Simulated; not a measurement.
**SnSe: a listed cell, distorted in several ways**

How do energy, forces, pressure and gap of SnSe change under further strains and shifts, swapped elements, distortions that keep the symmetry, other functionals? Each case is one self-consistent run.

Program: an electronic-structure code. Level of theory: DFT PBE, scalar-relativistic, plane waves, PAW. These are calculated values, not measurements.

**1. Starting point**

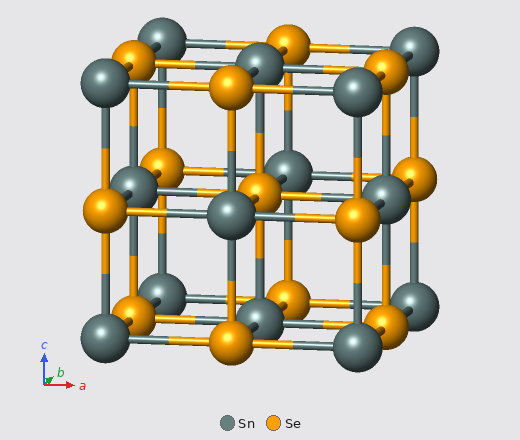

Start, viewed slightly off an axis; tin teal, selenium orange. Atoms on the faces are drawn again on the opposite ones. The cell drawn here is the conventional one, which holds 4 of the cells typed in the input.

Coordinates:

```
Sn Se
1.0
     0.00000    3.01000    3.01000
     3.01000    0.00000    3.01000
     3.01000    3.01000    0.00000
Sn Se
1 1
Direct
  0.00000 0.00000 0.00000
  0.50000 0.50000 0.50000
```

The structure comes from the Crystallography Open Database.

**2. A distortion that keeps the symmetry**

The change: strain xx, yy, zz, yz, xz, xy = -2.0, -2.0, -2.0, +0.0, +0.0, +0.0 %.

Input file input.yaml:

```yaml
crystal:
  lattice:
    - [0.0, 2.9496495, 2.9496495]
    - [2.9496495, 0.0, 2.9496495]
    - [2.9496495, 2.9496495, 0.0]
  atoms:
    - { symbol: Sn, position: [0.0, 0.0, 0.0] }
    - { symbol: Se, position: [0.5, 0.5, 0.5] }
basis:
  ecutwfc: 420
kpoints:
  mp_grid: { grid: [10, 10, 10] }
hamiltonian:
  xc: pbe
scf:
  occupations: { method: gaussian, width: 0.05 }
output:
  forces: true
  stress: true
  eigenvalues: true
```

The program printed, shortened:

```text
Warning: RAYON_NUM_THREADS=1 ignored (pool sized by the plan → 1); use --threads N
[...]
Pseudopotentials: kind: paw
Pseudopotential: Sn, paw, valence charge 14, recommended cutoff 420 eV (normal), Sn.paw
Pseudopotential: Se, paw, valence charge 16, recommended cutoff 420 eV (normal), Se.paw
Functional definition: PBE
[...]
Crystal: 2 atoms, lattice volume = 51.326 Å³
Basis set: ecut = 420 eV, 965 PW (Γ), exchange–correlation on 60×60×60 points (8 copies of the dense FFT grid, shifted against one another)
Bands: 19, of which v1, the nominal top of the filled ones, is band 15 counted from 1 (14 counted from 0)
Symmetry: 48 space group operations
Space group: Fm-3m (ITA 225), of the structure as read, at distance tolerance 3.7e-5 Å
k-points: 47 of 1000
[...]
SCF iter   1: F=—  HF=-11494.100924 eV  |F-HF|=—  |Δ(HF+E_count)|=         —  Δρ=4.69e-4  dr2=7.14e-5  ethr=1.77e-3  ⟨swp⟩=5.8  Hψ=4293  notcnv=0
[...]
SCF iter   6: F=-11494.100113 eV  HF=-11494.100113 eV  |F-HF|=4.10e-8  |Δ(HF+E_count)|=   1.50e-7  Δρ=7.42e-6  dr2=2.42e-8  ethr=3.33e-10  ⟨swp⟩=5.0  Hψ=3611  notcnv=0
[...]
SCF converged after 6 iterations
Free energy (F): -11494.100113 eV
[...]
E sigma→0 (E₀):  -11494.100113 eV
Fermi energy:    10.259931 eV
[...]
--- Forces (eV/Å), atoms counted from 1 ---
  atom   1  Sn    -0.00000000     0.00000000     0.00000000
  atom   2  Se     0.00000000    -0.00000000     0.00000000
[...]
--- Stress (GPa, compression-positive) ---
        4.689300       0.000000      -0.000000
       -0.000000       4.689300      -0.000000
       -0.000000       0.000000       4.689300
  P = ⅓ Tr σ = 4.6893 GPa (46.893 kbar)
--- Band table (eV; the first three rows and the last of 47) ---
  k-point 0: bands = ["-37.8361", "-37.8361", "-37.8340", "-37.8340", "-37.8340", "-11.6106", "-11.6106", "-11.6106", "-11.6105", "-11.6105", "-4.3050", "5.1315", "7.6244", "7.6244", "7.6244", "14.5426", "14.5426", "14.5426", "15.7867"]
[...]
```

Wall time 2.6 s (1 thread of an Arm CPU, shared host); peak memory 0.34 GiB.

**3. Strain and moves within a subgroup**

What differs from the listed cell: strain xx, yy, zz, yz, xz, xy = +1.3, +1.6, +1.3, -1.0, -0.2, -1.0 %; atoms moved by 0.10 Å root mean square, at most 0.10 Å.

Input file input.yaml:

```yaml
crystal:
  lattice:
    - [-0.0347053, 3.0284814, 3.0195417]
    - [3.0450364, -0.0602, 3.0450364]
    - [3.0195417, 3.0284814, -0.0347053]
  atoms:
    - { symbol: Sn, position: [-0.0014990061, -0.0218970673, -0.0014990061] }
    - { symbol: Se, position: [0.5014990061, 0.5218970673, 0.5014990061] }
basis:
  ecutwfc: 420
kpoints:
  mp_grid: { grid: [10, 10, 10] }
hamiltonian:
  xc: pbe
scf:
  occupations: { method: gaussian, width: 0.05 }
output:
  forces: true
  stress: true
  eigenvalues: true
```

The program printed, shortened:

```text
Warning: RAYON_NUM_THREADS=1 ignored (pool sized by the plan → 1); use --threads N
[...]
[... 4 set-up lines as earlier in the session ...]
[...]
Crystal: 2 atoms, lattice volume = 56.880 Å³
Basis set: ecut = 420 eV, 1103 PW (Γ), exchange–correlation on 60×60×60 points (8 copies of the dense FFT grid, shifted against one another)
Bands: 19, of which v1, the nominal top of the filled ones, is band 15 counted from 1 (14 counted from 0)
Symmetry: 2 space group operations
Space group: Cm (ITA 8), of the structure as read, at distance tolerance 3.8e-5 Å
k-points: 282 of 1000 (time reversal used)
[...]
SCF iter   1: F=—  HF=-11494.154971 eV  |F-HF|=—  |Δ(HF+E_count)|=         —  Δρ=6.93e-4  dr2=2.53e-4  ethr=1.77e-3  ⟨swp⟩=5.9  Hψ=26358  notcnv=0
[...]
SCF iter   6: F=-11494.154155 eV  HF=-11494.154155 eV  |F-HF|=2.13e-8  |Δ(HF+E_count)|=   2.13e-7  Δρ=5.32e-6  dr2=2.22e-8  ethr=3.33e-10  ⟨swp⟩=3.1  Hψ=20692  notcnv=0
[...]
SCF converged after 6 iterations
Free energy (F): -11494.154155 eV
[...]
E sigma→0 (E₀):  -11494.154155 eV
Fermi energy:    8.724272 eV
[...]
--- Forces (eV/Å), atoms counted from 1 ---
  atom   1  Sn     0.02027062     0.02811092     0.02027062
  atom   2  Se    -0.02023842    -0.02810905    -0.02023842
[...]
--- Stress (GPa, compression-positive) ---
       -0.224343       0.358724       0.326130
        0.358724      -0.975512       0.358724
        0.326130       0.358724      -0.224343
  P = ⅓ Tr σ = -0.4747 GPa (-4.747 kbar)
--- Band table (eV; the first three rows and the last of 282) ---
  k-point 0: bands = ["-39.1044", "-39.1043", "-39.0989", "-39.0962", "-39.0942", "-13.1135", "-13.1132", "-13.1101", "-13.1072", "-13.1054", "-5.1504", "3.3122", "6.3006", "6.3284", "6.5606", "12.3625", "12.4430", "12.7165", "14.3849"]
[...]
```

Wall time 24 s (1 thread of an Arm CPU, shared host); peak memory 0.56 GiB.

**4. One element swapped, cell strained: Se → Te, probe on a coarse mesh**

What differs from the listed cell: Te takes all sites of Se, and lengths are scaled by 1.042 as a first guess of the size; strain xx, yy, zz, yz, xz, xy = -2.6, -2.6, -2.6, +0.0, +0.0, +0.0 %.

Input file input.yaml:

```yaml
crystal:
  lattice:
    - [0.0, 3.0524851157, 3.0524851157]
    - [3.0524851157, 0.0, 3.0524851157]
    - [3.0524851157, 3.0524851157, 0.0]
  atoms:
    - { symbol: Sn, position: [0.0, 0.0, 0.0] }
    - { symbol: Te, position: [0.5, 0.5, 0.5] }
basis:
  ecutwfc: 420
kpoints:
  mp_grid: { grid: [6, 6, 6] }
hamiltonian:
  xc: pbe
scf:
  occupations: { method: gaussian, width: 0.1 }
output:
  forces: true
  stress: true
  eigenvalues: true
```

The program printed, shortened:

```text
[...]
SCF converged after 6 iterations
Free energy (F): -13004.546909 eV
[...]
E sigma→0 (E₀):  -13004.546627 eV
Entropy (-TS):   -0.000565 eV (-0.282 meV/atom)
Fermi energy:    11.269538 eV
[...]
--- Forces (eV/Å), atoms counted from 1 ---
  atom   1  Sn    -0.00000000     0.00000000    -0.00000000
  atom   2  Te     0.00000000    -0.00000000    -0.00000000
[...]
--- Stress (GPa, compression-positive) ---
        8.274689      -0.000000      -0.000000
        0.000000       8.274689      -0.000000
       -0.000000       0.000000       8.274689
  P = ⅓ Tr σ = 8.2747 GPa (82.747 kbar)
--- Band table (eV; the first three rows and the last of 16) ---
  k-point 0: bands = ["-26.1355", "-26.1355", "-26.1290", "-26.1290", "-26.1290", "-10.7869", "-10.7869", "-10.7761", "-10.7761", "-10.7761", "-2.3514", "6.9343", "8.7951", "8.7951", "8.7951", "14.7543", "14.7543", "14.7543", "15.8005"]
[...]
```

It took 1.3 s on 1 thread of an Arm CPU, shared host; peak memory 0.3 GiB.

**5. Substitution of an element, cell strained: Se → Te**

input.yaml, as its differences from that of step 4:

```diff
@@ -11,3 +11,3 @@
 kpoints:
-  mp_grid: { grid: [6, 6, 6] }
+  mp_grid: { grid: [10, 10, 10] }
 hamiltonian:
@@ -15,3 +15,3 @@
 scf:
-  occupations: { method: gaussian, width: 0.1 }
+  occupations: { method: gaussian, width: 0.01 }
 output:
```

The program printed, shortened:

```text
Warning: RAYON_NUM_THREADS=1 ignored (pool sized by the plan → 1); use --threads N
[...]
[... 2 set-up lines as earlier in the session ...]
Pseudopotential: Te, paw, valence charge 16, recommended cutoff 420 eV (normal), Te.paw
[... 1 set-up line as earlier in the session ...]
[...]
Crystal: 2 atoms, lattice volume = 56.884 Å³
Basis set: ecut = 420 eV, 1139 PW (Γ), exchange–correlation on 60×60×60 points (8 copies of the dense FFT grid, shifted against one another)
Bands: 19, of which v1, the nominal top of the filled ones, is band 15 counted from 1 (14 counted from 0)
[... 1 set-up line as earlier in the session ...]
Space group: Fm-3m (ITA 225), of the structure as read, at distance tolerance 3.8e-5 Å
k-points: 47 of 1000
[...]
SCF iter   1: F=—  HF=-13004.548391 eV  |F-HF|=—  |Δ(HF+E_count)|=         —  Δρ=8.76e-4  dr2=5.18e-4  ethr=1.77e-3  ⟨swp⟩=6.5  Hψ=4806  notcnv=0
[...]
SCF iter   6: F=-13004.547102 eV  HF=-13004.547102 eV  |F-HF|=1.22e-8  |Δ(HF+E_count)|=   2.28e-7  Δρ=4.36e-6  dr2=8.86e-9  ethr=3.33e-10  ⟨swp⟩=6.0  Hψ=4393  notcnv=0
[...]
SCF converged after 6 iterations
Free energy (F): -13004.547102 eV
[...]
E sigma→0 (E₀):  -13004.547102 eV
Fermi energy:    11.287105 eV
[...]
--- Forces (eV/Å), atoms counted from 1 ---
  atom   1  Sn    -0.00000000     0.00000000     0.00000000
  atom   2  Te     0.00000000    -0.00000000     0.00000000
[...]
--- Stress (GPa, compression-positive) ---
        8.171977      -0.000000      -0.000000
        0.000000       8.171977      -0.000000
       -0.000000       0.000000       8.171977
  P = ⅓ Tr σ = 8.1720 GPa (81.720 kbar)
--- Band table (eV; the first three rows and the last of 47) ---
  k-point 0: bands = ["-26.1478", "-26.1478", "-26.1416", "-26.1416", "-26.1416", "-10.7615", "-10.7615", "-10.7513", "-10.7513", "-10.7513", "-2.3511", "6.9419", "8.7948", "8.7948", "8.7948", "14.7608", "14.7608", "14.7608", "15.8035"]
[...]
```

It took 2.9 s on 1 thread of an Arm CPU, shared host; peak memory 0.34 GiB.

**6. Another functional, on a distorted cell: LDA**

The change: strain xx, yy, zz, yz, xz, xy = -3.9, -3.9, -3.9, +0.0, +0.0, +0.0 %.

Input file input.yaml:

```yaml
crystal:
  lattice:
    - [0.0, 2.892008, 2.892008]
    - [2.892008, 0.0, 2.892008]
    - [2.892008, 2.892008, 0.0]
  atoms:
    - { symbol: Sn, position: [0.0, 0.0, 0.0] }
    - { symbol: Se, position: [0.5, 0.5, 0.5] }
basis:
  ecutwfc: 420
kpoints:
  mp_grid: { grid: [10, 10, 10] }
hamiltonian:
  xc: lda
scf:
  occupations: { method: gaussian, width: 0.05 }
output:
  forces: true
  stress: true
  eigenvalues: true
```

The program printed, shortened:

```text
Warning: RAYON_NUM_THREADS=1 ignored (pool sized by the plan → 1); use --threads N
[...]
[... 3 set-up lines as earlier in the session ...]
Functional definition: SPW92
[...]
Crystal: 2 atoms, lattice volume = 48.376 Å³
Basis set: ecut = 420 eV, 941 PW (Γ)
Bands: 19, of which v1, the nominal top of the filled ones, is band 15 counted from 1 (14 counted from 0)
[... 1 set-up line as earlier in the session ...]
Space group: Fm-3m (ITA 225), of the structure as read, at distance tolerance 3.6e-5 Å
k-points: 47 of 1000
[...]
SCF iter   1: F=—  HF=-11263.622485 eV  |F-HF|=—  |Δ(HF+E_count)|=         —  Δρ=5.48e-3  dr2=7.27e-3  ethr=1.77e-3  ⟨swp⟩=5.9  Hψ=4305  notcnv=0
[...]
SCF iter   7: F=-11263.617147 eV  HF=-11263.617147 eV  |F-HF|=1.34e-8  |Δ(HF+E_count)|=   7.69e-8  Δρ=4.66e-6  dr2=9.09e-9  ethr=3.33e-10  ⟨swp⟩=4.0  Hψ=2888  notcnv=0
[...]
SCF converged after 7 iterations
Free energy (F): -11263.617147 eV
[...]
E sigma→0 (E₀):  -11263.617147 eV
Entropy (-TS):   -0.000000 eV (-0.000 meV/atom)
Fermi energy:    10.885591 eV
[...]
--- Forces (eV/Å), atoms counted from 1 ---
  atom   1  Sn    -0.00000000     0.00000000    -0.00000000
  atom   2  Se     0.00000000    -0.00000000     0.00000000
[...]
--- Stress (GPa, compression-positive) ---
        3.916917       0.000000      -0.000000
        0.000000       3.916917       0.000000
        0.000000       0.000000       3.916917
  P = ⅓ Tr σ = 3.9169 GPa (39.169 kbar)
--- Band table (eV; the first three rows and the last of 47) ---
  k-point 0: bands = ["-37.5452", "-37.5452", "-37.5424", "-37.5424", "-37.5424", "-10.9107", "-10.9107", "-10.9030", "-10.9030", "-10.9030", "-4.1789", "5.7818", "8.0740", "8.0740", "8.0740", "15.2664", "15.2664", "15.2664", "16.3354"]
[...]
```

Wall time 2.6 s (1 thread of an Arm CPU, shared host); peak memory 0.33 GiB.

**7. A distortion of lower symmetry**

What differs from the listed cell: strain xx, yy, zz, yz, xz, xy = +3.7, +3.7, +6.4, +2.0, -2.0, -1.1 %; atoms moved by 0.25 Å root mean square, at most 0.25 Å.

Input file input.yaml:

```yaml
crystal:
  lattice:
    - [-0.0932197, 3.1816904, 3.2632012]
    - [3.0612904, 0.0271803, 3.1428012]
    - [3.0884707, 3.0884707, 0.0]
  atoms:
    - { symbol: Sn, position: [-0.0488530828, 0.0660586091, -0.0086027631] }
    - { symbol: Se, position: [0.5488530828, 0.4339413909, 0.5086027631] }
basis:
  ecutwfc: 420
kpoints:
  mp_grid: { grid: [10, 10, 10] }
hamiltonian:
  xc: pbe
scf:
  occupations: { method: gaussian, width: 0.05 }
output:
  forces: true
  stress: true
  eigenvalues: true
```

The program printed, shortened:

```text
Warning: RAYON_NUM_THREADS=1 ignored (pool sized by the plan → 1); use --threads N
[...]
[... 4 set-up lines as earlier in the session ...]
[...]
Crystal: 2 atoms, lattice volume = 62.366 Å³
Basis set: ecut = 420 eV, 1237 PW (Γ), exchange–correlation on 64×60×60 points (8 copies of the dense FFT grid, shifted against one another)
Bands: 19, of which v1, the nominal top of the filled ones, is band 15 counted from 1 (14 counted from 0)
[... 1 set-up line as earlier in the session ...]
Space group: Cm (ITA 8), of the structure as read, at distance tolerance 4.0e-5 Å
k-points: 282 of 1000 (time reversal used)
[...]
SCF iter   1: F=—  HF=-11494.039743 eV  |F-HF|=—  |Δ(HF+E_count)|=         —  Δρ=1.12e-3  dr2=8.16e-4  ethr=1.77e-3  ⟨swp⟩=6.0  Hψ=26725  notcnv=0
[...]
SCF iter   6: F=-11494.038720 eV  HF=-11494.038720 eV  |F-HF|=9.82e-9  |Δ(HF+E_count)|=   3.18e-7  Δρ=9.35e-6  dr2=5.13e-8  ethr=3.33e-10  ⟨swp⟩=3.5  Hψ=23572  notcnv=0
[...]
SCF converged after 6 iterations
Free energy (F): -11494.038720 eV
[...]
E sigma→0 (E₀):  -11494.038720 eV
Entropy (-TS):   -0.000000 eV (-0.000 meV/atom)
Fermi energy:    7.367344 eV
[...]
--- Forces (eV/Å), atoms counted from 1 ---
  atom   1  Sn    -0.29999870     0.29999870    -0.09303962
  atom   2  Se     0.29994043    -0.29994043     0.09304400
[...]
--- Stress (GPa, compression-positive) ---
       -0.259353      -0.693142       0.595670
       -0.693142      -0.259353      -0.595670
        0.595669      -0.595669      -3.732024
  P = ⅓ Tr σ = -1.4169 GPa (-14.169 kbar)
--- Band table (eV; the first three rows and the last of 282) ---
  k-point 0: bands = ["-40.2041", "-40.2025", "-40.1862", "-40.1701", "-40.1672", "-14.3017", "-14.2891", "-14.2878", "-14.2654", "-14.2583", "-6.0390", "1.9750", "4.9211", "5.2403", "5.8111", "10.0560", "10.4221", "11.4997", "13.4630"]
[...]
```

Wall time 30 s (1 thread of an Arm CPU, shared host); peak memory 0.59 GiB.

**8. One element swapped: Sn → C, probe on a coarse mesh**

Against the listed cell: C takes all sites of Sn, and lengths are scaled by 0.854 as a first guess of the size; strain xx, yy, zz, yz, xz, xy = +0.1, +0.1, +0.1, +0.0, +0.0, +0.0 %.

Input file input.yaml:

```yaml
crystal:
  lattice:
    - [0.0, 2.5741988584, 2.5741988584]
    - [2.5741988584, 0.0, 2.5741988584]
    - [2.5741988584, 2.5741988584, 0.0]
  atoms:
    - { symbol: C, position: [0.0, 0.0, 0.0] }
    - { symbol: Se, position: [0.5, 0.5, 0.5] }
basis:
  ecutwfc: 420
kpoints:
  mp_grid: { grid: [6, 6, 6] }
hamiltonian:
  xc: pbe
scf:
  occupations: { method: gaussian, width: 0.1 }
output:
  forces: true
  stress: true
  eigenvalues: true
```

The program printed, shortened:

```text
[...]
SCF converged after 6 iterations
Free energy (F): -5715.393615 eV
[...]
E sigma→0 (E₀):  -5715.391362 eV
Entropy (-TS):   -0.004507 eV (-2.254 meV/atom)
Fermi energy:    7.605621 eV
[...]
--- Forces (eV/Å), atoms counted from 1 ---
  atom   1  C     -0.00000000     0.00000000    -0.00000000
  atom   2  Se     0.00000000    -0.00000000    -0.00000000
[...]
--- Stress (GPa, compression-positive) ---
      -16.825889       0.000000       0.000000
       -0.000000     -16.825889       0.000000
        0.000000      -0.000000     -16.825889
  P = ⅓ Tr σ = -16.8259 GPa (-168.259 kbar)
--- Band table (eV; the first three rows and the last of 16) ---
  k-point 0: bands = ["-40.7666", "-40.7666", "-40.7666", "-40.7621", "-40.7621", "-7.4478", "1.7280", "5.9599", "5.9599", "5.9599", "10.7159", "10.7159", "10.7159", "16.6208"]
[...]
```

Wall time 0.72 s (1 thread of an Arm CPU, shared host); peak memory 0.26 GiB.

**9. One element swapped: Sn → C**

input.yaml, as its differences from that of step 8:

```diff
@@ -11,3 +11,3 @@
 kpoints:
-  mp_grid: { grid: [6, 6, 6] }
+  mp_grid: { grid: [14, 14, 14] }
 hamiltonian:
```

The program printed, shortened:

```text
Warning: RAYON_NUM_THREADS=1 ignored (pool sized by the plan → 1); use --threads N
[...]
[... 1 set-up line as earlier in the session ...]
Pseudopotential: C, paw, valence charge 4, recommended cutoff 420 eV (normal), C.paw
[... 2 set-up lines as earlier in the session ...]
[...]
Crystal: 2 atoms, lattice volume = 34.116 Å³
Basis set: ecut = 420 eV, 645 PW (Γ), exchange–correlation on 50×50×50 points (8 copies of the dense FFT grid, shifted against one another)
Bands: 14, of which v1, the nominal top of the filled ones, is band 10 counted from 1 (9 counted from 0)
[... 1 set-up line as earlier in the session ...]
Space group: Fm-3m (ITA 225), of the structure as read, at distance tolerance 3.2e-5 Å
k-points: 104 of 2744
[...]
SCF iter   1: F=—  HF=-5715.410795 eV  |F-HF|=—  |Δ(HF+E_count)|=         —  Δρ=3.25e-3  dr2=5.14e-3  ethr=1.77e-3  ⟨swp⟩=5.0  Hψ=7555  notcnv=0
[...]
SCF iter   6: F=-5715.410287 eV  HF=-5715.410287 eV  |F-HF|=3.12e-8  |Δ(HF+E_count)|=   2.64e-7  Δρ=1.55e-5  dr2=5.68e-8  ethr=5.00e-10  ⟨swp⟩=5.2  Hψ=6821  notcnv=0
[...]
SCF converged after 6 iterations
Free energy (F): -5715.410287 eV
[...]
E sigma→0 (E₀):  -5715.407958 eV
Entropy (-TS):   -0.004658 eV (-2.329 meV/atom)
Fermi energy:    7.569848 eV
[...]
--- Forces (eV/Å), atoms counted from 1 ---
  atom   1  C     -0.00000000     0.00000000    -0.00000000
  atom   2  Se     0.00000000    -0.00000000     0.00000000
[...]
--- Stress (GPa, compression-positive) ---
      -17.577863       0.000000      -0.000000
        0.000000     -17.577863      -0.000000
       -0.000000      -0.000000     -17.577863
  P = ⅓ Tr σ = -17.5779 GPa (-175.779 kbar)
--- Band table (eV; the first three rows and the last of 104) ---
  k-point 0: bands = ["-40.7892", "-40.7892", "-40.7892", "-40.7846", "-40.7846", "-7.4533", "1.7320", "5.9592", "5.9592", "5.9592", "10.7165", "10.7165", "10.7165", "16.6195"]
[...]
```

Run time: 2.5 s. Hardware: 1 thread of an Arm CPU, shared host; peak memory 0.32 GiB.

**10. Results**

| step | case | energy (meV/atom) | pressure (GPa) | largest force (eV/Å) | gap on the mesh (eV) |
| --- | --- | --- | --- | --- | --- |
|  | listed cell, run earlier | 0 | 1.0 | 0.00 | 0.50 |
| 2 | a distortion that keeps the symmetry | +27.8 | 4.7 | 0.00 | 0.48 |
| 3 | strain and moves within a subgroup | +0.8 | -0.5 | 0.04 | 0.34 |
| 5 | substitution of an element, cell strained: Se → Te | n/a | 8.2 | 0.00 | 0.26 |
| 6 | another functional, on a distorted cell: LDA | n/a | 3.9 | 0.00 | 0.32 |
| 7 | a distortion of lower symmetry | +58.5 | -1.4 | 0.43 | 0.29 |
| 9 | one element swapped: Sn → C | n/a | -17.6 | 0.00 | 0.00 |

Energies are counted from the listed cell, with the smearing taken to zero. Other atoms or functionals have another zero of energy (n/a). A gap of 0.00 means none on the mesh at this level.

What this shows: The listed cell carries 1.0 GPa and forces up to 0.00 eV/Å at this level, so it is not this functional's equilibrium. The lowest comparable point ties with the listed cell within 3 meV/atom. The costliest is step 7, at 58 meV/atom. Among the distorted cells of the listed formula and level the largest force, 0.43 eV/Å, comes in step 7, shared by 2 atoms. Among the distorted cells of the listed formula and level the gap runs from 0.29 eV to 0.48 eV. These runs have no spin-orbit coupling; with Te it would split and shift bands. Spin polarisation was off, so a magnetic state was not tested.

The gaps are Kohn-Sham values of a semilocal functional, not quasiparticle or optical gaps.
